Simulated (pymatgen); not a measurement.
# X-ray and neutron powder patterns of LiFe₆Ge₆

LiFe₆Ge₆ (space group P6/mmm, No. 191), a = 8.744 Å and c = 8.033 Å. Both patterns were computed from this one structure by kinematic theory, for Cu Kα radiation (1.5418 Å) and neutrons of 1.909 Å (nuclear scattering alone). The axis d doesn’t depend on the wavelength, so lines of the same planes stand at the same place.

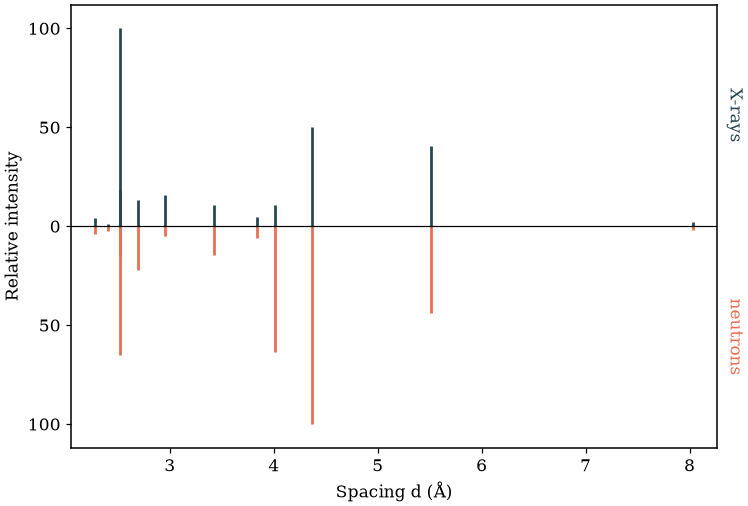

In the range that both cover, (300) (d = 2.524 Å) is the strongest line with X-rays and (110) (d = 4.372 Å) with neutrons. (002) goes from 11 % with X-rays to 63 % with neutrons. (300) goes from 100 % with X-rays to 65 % with neutrons. X-rays scatter from electrons, so Ge with 32 of them outweighs Li with 3, and the atoms' scattering falls off towards small d. Neutrons scatter from nuclei, without such a fall-off, and with scattering lengths that have nothing to do with the number of electrons: 8.2 fm for Ge, 9.4 fm for Fe and −1.9 fm for Li. The negative sign of Li means a phase opposite to that of the other nuclei. The X-ray pattern was computed with B factors of 0.5 to 0.9 Å², the neutron pattern with the atoms at rest. Both patterns are scaled to their strongest line in the range shown; lines under about 1 % are missing.

Wall times of the underlying runs (pymatgen, LiFe6Ge6), all on 1 thread of Arm Neoverse N1, shared host:

| run | wall time |
| --- | --- |
| X-ray powder pattern | 2.5 s |
| neutron powder pattern | 2.4 s |
